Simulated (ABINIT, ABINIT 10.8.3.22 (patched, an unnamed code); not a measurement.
# SiC (F-43m): G0W0 on several meshes in ABINIT

Wanted: mesh dependence and cost of G0W0 for SiC (F-43m).

Main program and level: ABINIT 10.8.3.22 (patched build); PBE and many-body steps on it, plane waves.

### Step 1. The starting structure

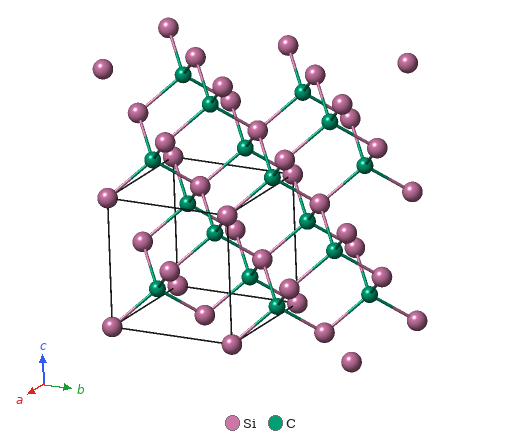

Start, viewed slightly off an axis; silicon pink, carbon teal. 1×2×2 cells are drawn. This picture shows the conventional cell, with its axes. Bonds to atoms that aren't drawn are left out. Some periodic images of atoms are drawn too.

The cell and positions come from the Crystallography Open Database and are kept as given unless a step says otherwise.

### Step 2. Empty states on the mesh, 6×6×6 mesh, 71 bands

This step: ABINIT 10.8.3.22 (patched build); DFT, PBE, plane waves, norm-conserving pseudopotentials.

The sums over transitions need many empty states on a uniform mesh; this step solves for them.

File run.abi:

```
acell 3*1.0 Angstrom
rprim 
  -0.000000000000 2.179000000000 2.179000000000
  2.179000000000 -0.000000000000 2.179000000000
  2.179000000000 2.179000000000 -0.000000000000
ntypat 2
znucl 14 6
natom 2
typat 1 2
xred 
  0.000000000000 0.000000000000 0.000000000000
  0.250000000000 0.250000000000 0.250000000000
pp_dirpath "pseudos"
pseudos "Si.upf, C.upf"
ecut 37
ngkpt 6 6 6
nshiftk 1
shiftk 0 0 0
kptopt 1
chksymbreak 0
iscf -2
irdden 1
istwfk *1
nband 71
nbdbuf 6
tolwfr 1e-09
nstep 60
prtvol 0
indata_prefix "in"
outdata_prefix "out"
tmpdata_prefix "tmp"
```

Command:

```sh
$ abinit run.abi > log
```

Numbers of over 12 decimals in the logs are rounded to 6 here.

Output:

```text
.Version 10.8.3.22 of ABINIT. v10.8.2 released Aug 2026.

 Symmetries : space group F-4 3 m (#216); Bravais cF (face-center cubic)
[... echo of the input left out ...]
== DATASET  1 ==================================================================
-   mpi_nproc: 1, omp_nthreads: -1 (-1 if OMP is not activated)

--- !DatasetInfo
iteration_state: {dtset: 1, }
dimensions: {natom: 2, nkpt: 16, mband: 71, nsppol: 1, nspinor: 1, nspden: 1, mpw: 1524, }
cutoff_energies: {ecut:  37.0, pawecutdg:  -1.0, }
[...]
2.94747    2.94747    3.14715    3.14715    3.14715    3.21951    3.28276    3.28276
   3.28276    3.33728    3.84607    4.08315    4.08315    4.08315    4.09190    4.09190
   4.34115    4.34115    4.34115    4.48353    4.62462    4.62641    4.69445
 prteigrs : prtvol=0 or 1, do not print more k-points.

== END DATASET(S) ==============================================================
================================================================================

 -outvars: echo values of variables after computation  --------
            nband          71
             nkpt          16
          spgroup         216
 [... the other variables as echoed above ...]

 Calculation completed.
```

Elapsed: 24 s, on 1 MPI rank of Arm Neoverse V2, shared host; peak memory 0.08 GiB.

This step gave:

```
gap                                                           : 1.361 eV
k of the valence top                                          : 0, 0, 0
k of the conduction bottom                                    : 0.5, 0.5, 0
least direct gap                                              : 4.553 eV
k points computed                                             : 16
lowest point of the top converged band, above the valence top : 102.0770 eV
```

On this mesh the gap is 1.361 eV.

The density comes from a self-consistent run that is not shown.

### Step 3. Screening, 6×6×6 mesh, 29 bands, screening to 141.5 eV

The RPA dielectric matrix is built and inverted for each q.

This step: RPA screening on PBE, plane waves, norm-conserving pseudopotentials.

run.abi: that of step 2 with these lines changed.

```diff
@@ -20,10 +20,11 @@
 chksymbreak 0
-iscf -2
-irdden 1
 istwfk *1
-nband 71
-nbdbuf 6
-tolwfr 1e-09
-nstep 60
-prtvol 0
+occopt 1
+irdwfk 1
+optdriver 3
+nband 29
+ecuteps 5.2
+inclvkb 2
+awtr 1
+symchi 1
 indata_prefix "in"
```

Command:

```sh
$ abinit run.abi > log
```

Output:

```text
.Version 10.8.3.22 of ABINIT. v10.8.2 released Aug 2026.

 Symmetries : space group F-4 3 m (#216); Bravais cF (face-center cubic)
[... echo of the input left out ...]
== DATASET  1 ==================================================================
-   mpi_nproc: 1, omp_nthreads: -1 (-1 if OMP is not activated)

--- !DatasetInfo
iteration_state: {dtset: 1, }
dimensions: {natom: 2, nkpt: 16, mband: 29, nsppol: 1, nspinor: 1, nspden: 1, mpw: 1524, }
cutoff_energies: {ecut:  37.0, pawecutdg:  -1.0, }
electrons: {nelect:   8.00000000E+00, charge:   0.00000000E+00, occopt:   1.00000000E+00, tsmear:   1.00000000E-02, }

 SCREENING: Calculation of the susceptibility and dielectric matrices

 Based on a program developped by R.W. Godby, V. Olevano, G. Onida, and L. Reining.
 Incorporated in ABINIT by V. Olevano, G.-M. Rignanese, and M. Torrent.
.Using double precision arithmetic ; gwpc =  8

[... cell and pseudopotentials left out ...]
--------------------------------------------------------------------------------

 ==== K-mesh for the wavefunctions ====
 Number of points in the irreducible wedge :    16
[... list of points left out ...]
 Together with 24 symmetry operations and time-reversal symmetry
 yields   216 points in the full Brillouin Zone.

 ==== Q-mesh for the screening function ====
 Number of points in the irreducible wedge :    16
[... list of points left out ...]
 Together with 24 symmetry operations and time-reversal symmetry
 yields   216 points in the full Brillouin Zone.

 setmesh: FFT mesh size selected  =    24x   24x   24
          total number of points  =        13824

 vcoul_init : cutoff-mode = AUXILIARY_FUNCTION
 q-points for optical limit:   1
     1)      0.000010    0.000020    0.000030

- screening: taking advantage of time-reversal symmetry
- Maximum band index for partially occupied states nbvw = 4
- Remaining bands to be divided among processors   nbcw = 25
- Number of bands treated by each node ~25

 Number of electrons calculated from density =    8.0000; Expected =    8.0000
 average of density, n =  0.057292
 r_s =    1.6092
 omega_plasma =   23.0888 [eV]

 calculating chi0 at frequencies [eV] :
  1    0.000000E+00    0.000000E+00
  2    0.000000E+00    2.308880E+01

--------------------------------------------------------------------------------
  q-point number  1        q = ( 0.000000, 0.000000, 0.000000) [r.l.u.]
--------------------------------------------------------------------------------
[... chi0 elements left out ...]
 For q-point:  0.000010 0.000020 0.000030
  dielectric constant =   7.0859
  dielectric constant without local fields =   7.7401

  Average fulfillment of the sum rule on Im[epsilon] for q-point    1 :     60.59  [%]
[... wings left out ...]
  q-point number  2        q = ( 0.166667, 0.000000, 0.000000) [r.l.u.]
--------------------------------------------------------------------------------
[... chi0 elements left out ...]
  Average fulfillment of the sum rule on Im[epsilon] for q-point    2 :     86.33  [%]

 [... 14 further q-points ...]
```

Wall time 20 s (1 MPI rank); peak memory 0.18 GiB.

This step gave:

```yaml
eps_infinity_with_local_fields_on_this_mesh_along_the_program_s_q_direction: 7.086
the_same_without_local_fields: 7.740
plasma_frequency: 23.09 eV
plane_waves_in_the_screening_matrix: 65
```

Local fields lower ε∞ by 8 %.

### Step 4. 6×6×6

The self-energy is evaluated for the states that the input lists, and the levels follow from it, in one-shot runs by the linearised quasiparticle equation.

This step: G0W0 on PBE, plane waves, norm-conserving pseudopotentials.

run.abi: that of step 3 with these lines changed.

```diff
@@ -23,8 +23,17 @@
 irdwfk 1
-optdriver 3
+optdriver 4
 nband 29
+gwcalctyp 0
+ecutsigx 37
+symsigma 1
+nkptgw 2
+kptgw 
+  0.0000000000 0.0000000000 0.0000000000
+  0.5000000000 0.5000000000 0.0000000000
+bdgw 
+  2 8
+  3 6
 ecuteps 5.2
-inclvkb 2
-awtr 1
-symchi 1
+irdscr 1
+ppmodel 1
 indata_prefix "in"
```

Command:

```sh
$ abinit run.abi > log
```

Output:

```text
.Version 10.8.3.22 of ABINIT. v10.8.2 released Aug 2026.

 Symmetries : space group F-4 3 m (#216); Bravais cF (face-center cubic)
[... echo of the input left out ...]
== DATASET  1 ==================================================================
-   mpi_nproc: 1, omp_nthreads: -1 (-1 if OMP is not activated)

--- !DatasetInfo
iteration_state: {dtset: 1, }
dimensions: {natom: 2, nkpt: 16, mband: 29, nsppol: 1, nspinor: 1, nspden: 1, mpw: 1524, }
cutoff_energies: {ecut:  37.0, pawecutdg:  -1.0, }
electrons: {nelect:   8.00000000E+00, charge:   0.00000000E+00, occopt:   1.00000000E+00, tsmear:   1.00000000E-02, }

 SIGMA: Calculation of the GW corrections

 Based on a program developped by R.W. Godby, V. Olevano, G. Onida, and L. Reining.
 Incorporated in ABINIT by V. Olevano, G.-M. Rignanese, and M. Torrent.
.Using double precision arithmetic ; gwpc =  8

[... cell and pseudopotentials left out ...]
--------------------------------------------------------------------------------

 ==== K-mesh for the wavefunctions ====
 Number of points in the irreducible wedge :    16
[... list of points left out ...]
 Together with 24 symmetry operations and time-reversal symmetry
 yields   216 points in the full Brillouin Zone.

 ==== Q-mesh for screening function ====
 Number of points in the irreducible wedge :    16
[... list of points left out ...]
 Together with 24 symmetry operations and time-reversal symmetry
 yields   216 points in the full Brillouin Zone.

 vcoul_init : cutoff-mode = AUXILIARY_FUNCTION
 q-points for optical limit:   1
     1)      0.000010    0.000020    0.000030
 setmesh: FFT mesh size selected  =    32x   32x   32
          total number of points  =        32768

 Number of electrons calculated from density =    8.0000; Expected =    8.0000
 average of density, n =  0.057292
 r_s =    1.6092
 omega_plasma =   23.0888 [eV]

 === KS Band Gaps ===
  >>>> For spin  1
   Minimum direct gap =   4.5530 [eV], located at k-point      :   0.5000  0.5000  0.0000
   Fundamental gap    =   1.3613 [eV], Top of valence bands at :   0.0000  0.0000  0.0000
                                       Bottom of conduction at :   0.5000  0.5000  0.0000
 SIGMA fundamental parameters:
 PLASMON POLE MODEL  1
 number of plane-waves for SigmaX                 1459
 number of plane-waves for SigmaC and W             65
 number of plane-waves for wavefunctions          1459
 number of bands                                    29
 number of independent spin polarizations            1
 number of spinorial components                      1
 number of k-points in IBZ                          16
 number of q-points in IBZ                          16
 number of symmetry operations                      24
 number of k-points in BZ                          216
 number of q-points in BZ                          216
 number of frequencies for dSigma/dE                 9
 frequency step for dSigma/dE [eV]                0.25
 number of omega for Sigma on real axis              0
 max omega for Sigma on real axis  [eV]           0.00
 zcut for avoiding poles [eV]                     0.10

 EPSILON^-1 parameters (SCR file):
 dimension of the eps^-1 matrix on file             65
 dimension of the eps^-1 matrix used                65
 number of plane-waves for wavefunctions          1459
 number of bands                                    29
 number of q-points in IBZ                          16
 number of frequencies                               2
 number of real frequencies                          1
 number of imag frequencies                          1

 matrix elements of self-energy operator (all in [eV])

 Perturbative Calculation

--- !SelfEnergy_ee
iteration_state: {dtset: 1, }
kpoint     : [   0.000,    0.000,    0.000, ]
spin       : 1
KS_gap     :    6.223
QP_gap     :    7.114
Delta_QP_KS:    0.891
data: !SigmaeeData |
     Band     E0 <VxcDFT>   SigX SigC(E0)      Z dSigC/dE  Sig(E)    E-E0       E
        2   6.835 -14.930 -17.579   2.518   0.797  -0.255 -15.035  -0.105   6.730
        3   6.835 -14.930 -17.579   2.518   0.797  -0.255 -15.035  -0.105   6.730
        4   6.835 -14.930 -17.579   2.518   0.797  -0.255 -15.035  -0.105   6.730
        5  13.058 -13.213  -7.543  -4.680   0.794  -0.259 -12.427   0.786  13.844
        6  14.146 -11.327  -5.827  -4.659   0.806  -0.241 -10.649   0.678  14.824
        7  14.146 -11.327  -5.827  -4.659   0.806  -0.241 -10.649   0.678  14.824
        8  14.146 -11.327  -5.827  -4.659   0.806  -0.241 -10.649   0.678  14.824

--- !SelfEnergy_ee
iteration_state: {dtset: 1, }
kpoint     : [   0.500,    0.500,    0.000, ]
spin       : 1
KS_gap     :    4.553
QP_gap     :    5.500
Delta_QP_KS:    0.947
data: !SigmaeeData |
     Band     E0 <VxcDFT>   SigX SigC(E0)      Z dSigC/dE  Sig(E)    E-E0       E
        3   3.643 -13.567 -17.441   3.223   0.786  -0.272 -14.079  -0.511   3.132
        4   3.643 -13.567 -17.441   3.223   0.786  -0.272 -14.079  -0.511   3.132
        5   8.196 -10.505  -6.372  -3.603   0.822  -0.216 -10.069   0.436   8.632
        6  11.168 -10.770  -5.961  -4.031   0.825  -0.212 -10.129   0.641  11.810

== END DATASET(S) ==============================================================
================================================================================

 -outvars: echo values of variables after computation  --------
           etotal      0.0000000000E+00
            nband          29
             nkpt          16
          spgroup         216
 [... the other variables as echoed above ...]

 Calculation completed.
```

Run time: 3.6 s. Hardware: 1 MPI rank; peak memory 0.18 GiB.

This step gave:

```yaml
g0w0_gap_on_the_points_computed: 1.902 eV
starting_gap_on_the_mesh: 1.361 eV
k_of_the_valence_top: 0, 0, 0
k_of_the_conduction_bottom: 0.5, 0.5, 0
z_at_the_valence_top: 0.797
z_at_the_conduction_bottom: 0.822
least_direct_g0w0_gap_on_the_computed_points: 5.5 eV
```

The gap on the mesh goes from 1.36 eV to 1.90 eV, a correction of +0.54 eV.

### Step 5. Empty states on the mesh, 4×4×4 mesh, 33 bands

This step: DFT, PBE, plane waves, norm-conserving pseudopotentials.

run.abi: that of step 4 with these lines changed.

```diff
@@ -15,3 +15,3 @@
 ecut 37
-ngkpt 6 6 6
+ngkpt 4 4 4
 nshiftk 1
@@ -20,20 +20,10 @@
 chksymbreak 0
+iscf -2
+irdden 1
 istwfk *1
-occopt 1
-irdwfk 1
-optdriver 4
-nband 29
-gwcalctyp 0
-ecutsigx 37
-symsigma 1
-nkptgw 2
-kptgw 
-  0.0000000000 0.0000000000 0.0000000000
-  0.5000000000 0.5000000000 0.0000000000
-bdgw 
-  2 8
-  3 6
-ecuteps 5.2
-irdscr 1
-ppmodel 1
+nband 33
+nbdbuf 4
+tolwfr 1e-09
+nstep 60
+prtvol 0
 indata_prefix "in"
```

Command:

```sh
$ abinit run.abi > log
```

Output:

```text
.Version 10.8.3.22 of ABINIT. v10.8.2 released Aug 2026.

 Symmetries : space group F-4 3 m (#216); Bravais cF (face-center cubic)
[... echo of the input left out ...]
== DATASET  1 ==================================================================
-   mpi_nproc: 1, omp_nthreads: -1 (-1 if OMP is not activated)

--- !DatasetInfo
iteration_state: {dtset: 1, }
dimensions: {natom: 2, nkpt: 8, mband: 33, nsppol: 1, nspinor: 1, nspden: 1, mpw: 1524, }
cutoff_energies: {ecut:  37.0, pawecutdg:  -1.0, }
[...]
1.48606    1.48606    1.77947    1.77947    1.77947    1.82670    1.82670    2.00745
   2.00745    2.00745    2.43891    2.46073    2.46073    2.46073    2.53425    2.53429
   2.57367
 prteigrs : prtvol=0 or 1, do not print more k-points.

== END DATASET(S) ==============================================================
================================================================================

 -outvars: echo values of variables after computation  --------
            nband          33
             nkpt           8
          spgroup         216
 [... the other variables as echoed above ...]

 Calculation completed.
```

The job ended after 5.5 s (1 MPI rank; peak memory 0.06 GiB).

Numbers from this step:

| Item | Value |
| --- | --- |
| gap | 1.361 eV |
| k of the valence top | 0, 0, 0 |
| k of the conduction bottom | 0.5, 0.5, 0 |
| least direct gap | 4.553 eV |
| k points computed | 8 |
| lowest point of the top converged band, above the valence top | 53.1653 eV |

On this mesh the gap is 1.361 eV.

### Step 6. Screening, 4×4×4 mesh, 29 bands, screening to 141.5 eV

This step: RPA screening on PBE, plane waves, norm-conserving pseudopotentials.

run.abi: that of step 5 with these lines changed.

```diff
@@ -20,10 +20,11 @@
 chksymbreak 0
-iscf -2
-irdden 1
 istwfk *1
-nband 33
-nbdbuf 4
-tolwfr 1e-09
-nstep 60
-prtvol 0
+occopt 1
+irdwfk 1
+optdriver 3
+nband 29
+ecuteps 5.2
+inclvkb 2
+awtr 1
+symchi 1
 indata_prefix "in"
```

Command:

```sh
$ abinit run.abi > log
```

Output:

```text
.Version 10.8.3.22 of ABINIT. v10.8.2 released Aug 2026.

 Symmetries : space group F-4 3 m (#216); Bravais cF (face-center cubic)
[... echo of the input left out ...]
== DATASET  1 ==================================================================
-   mpi_nproc: 1, omp_nthreads: -1 (-1 if OMP is not activated)

--- !DatasetInfo
iteration_state: {dtset: 1, }
dimensions: {natom: 2, nkpt: 8, mband: 29, nsppol: 1, nspinor: 1, nspden: 1, mpw: 1524, }
cutoff_energies: {ecut:  37.0, pawecutdg:  -1.0, }
electrons: {nelect:   8.00000000E+00, charge:   0.00000000E+00, occopt:   1.00000000E+00, tsmear:   1.00000000E-02, }

 SCREENING: Calculation of the susceptibility and dielectric matrices

 Based on a program developped by R.W. Godby, V. Olevano, G. Onida, and L. Reining.
 Incorporated in ABINIT by V. Olevano, G.-M. Rignanese, and M. Torrent.
.Using double precision arithmetic ; gwpc =  8

[... cell and pseudopotentials left out ...]
--------------------------------------------------------------------------------

 ==== K-mesh for the wavefunctions ====
 Number of points in the irreducible wedge :     8
[... list of points left out ...]
 Together with 24 symmetry operations and time-reversal symmetry
 yields    64 points in the full Brillouin Zone.

 ==== Q-mesh for the screening function ====
 Number of points in the irreducible wedge :     8
[... list of points left out ...]
 Together with 24 symmetry operations and time-reversal symmetry
 yields    64 points in the full Brillouin Zone.

 setmesh: FFT mesh size selected  =    24x   24x   24
          total number of points  =        13824

 vcoul_init : cutoff-mode = AUXILIARY_FUNCTION
 q-points for optical limit:   1
     1)      0.000010    0.000020    0.000030

- screening: taking advantage of time-reversal symmetry
- Maximum band index for partially occupied states nbvw = 4
- Remaining bands to be divided among processors   nbcw = 25
- Number of bands treated by each node ~25

 Number of electrons calculated from density =    8.0000; Expected =    8.0000
 average of density, n =  0.057292
 r_s =    1.6092
 omega_plasma =   23.0888 [eV]

 calculating chi0 at frequencies [eV] :
  1    0.000000E+00    0.000000E+00
  2    0.000000E+00    2.308880E+01

--------------------------------------------------------------------------------
  q-point number  1        q = ( 0.000000, 0.000000, 0.000000) [r.l.u.]
--------------------------------------------------------------------------------
[... chi0 elements left out ...]
 For q-point:  0.000010 0.000020 0.000030
  dielectric constant =   8.7137
  dielectric constant without local fields =   9.4906

  Average fulfillment of the sum rule on Im[epsilon] for q-point    1 :     60.33  [%]
[... wings left out ...]
  q-point number  2        q = ( 0.250000, 0.000000, 0.000000) [r.l.u.]
--------------------------------------------------------------------------------
[... chi0 elements left out ...]
  Average fulfillment of the sum rule on Im[epsilon] for q-point    2 :     82.02  [%]

 [... 6 further q-points ...]
```

Run time: 4 s. Hardware: 1 MPI rank; peak memory 0.11 GiB.

Numbers from this step:

- ε∞ with local fields, on this mesh, along the program's q direction: 8.714
- the same without local fields: 9.491
- plasma frequency: 23.09 eV
- plane waves in the screening matrix: 65

(Part 1 of 2 ends here.)

[Paths, hosts, dates, memory and timing lines, banners, echoed tables and standing remarks are left out of the program output.]

[Logs are printed without paths, hosts, clocks, repeated set-up lines and the standing remarks that a program may print on its own settings, such as how far it seeks lower states.]

[Runs of the session that timed out or met a known fault of the program may be left out.]

[Hosts, paths, dates, database ids (printed as entryN), source tags and the programs' standing remarks are cut or masked in the printed files.]

[G0W0 gaps are taken among the corrected bands and points alone; a level outside them can change the order at an edge.]

[Where the unnamed code stands beside ABINIT at settings called matched, ABINIT's density can come from a denser mesh and the files from another edition; pairs whose starting gaps differed by over 0.03 eV were left out, so agreement reads better than it is.]
